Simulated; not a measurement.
# Phonons of LuAs

LuAs (space group Fm3̄m, No. 225), with a = 5.609 Å. The phonons were computed with PBEsol by linear response on a 6 × 6 × 6 mesh of wavevectors, at the computed lattice constants. Acoustic and optical branches have colours of their own. Dots mark the points of the path between which the lines are smooth curves.

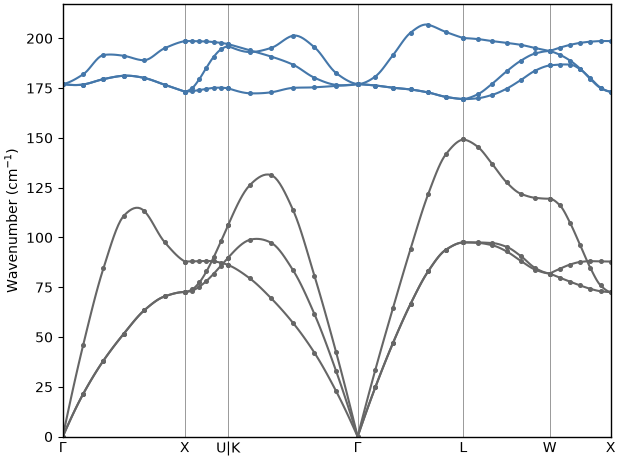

With two atoms in the primitive cell there are six branches, three of them acoustic. Between 149 and 170 cm⁻¹ there are no modes; this gap parts the acoustic from the optical branches on these lines. Along Γ–X, for example, the two lowest branches coincide: they are the transverse acoustic pair, which reaches 72.6 cm⁻¹ at X. The zero-point energy comes to 25.8 meV per atom.

| point | frequencies (cm⁻¹) |
| --- | --- |
| Γ | 0.0 (3×), 177 (3×) |
| X | 72.6 (2×), 87.9, 173 (2×), 199 |
| U, K | 86.2, 89.8, 106, 175, 196, 197 |
| L | 97.5 (2×), 149, 170 (2×), 200 |
| W | 81.9 (2×), 120, 186, 194 (2×) |

Measured cost: 2.1 min on 1 × NVIDIA GB200 (shared by up to 2 runs) with 16 threads of Arm Neoverse V2, shared host (DFPT phonons and electron-phonon coupling, PBEsol, LuAs, 2 atoms, k-mesh 18×18×18, cutoff 420 eV, q-mesh 6×6×6, dense mesh 32×32×32).
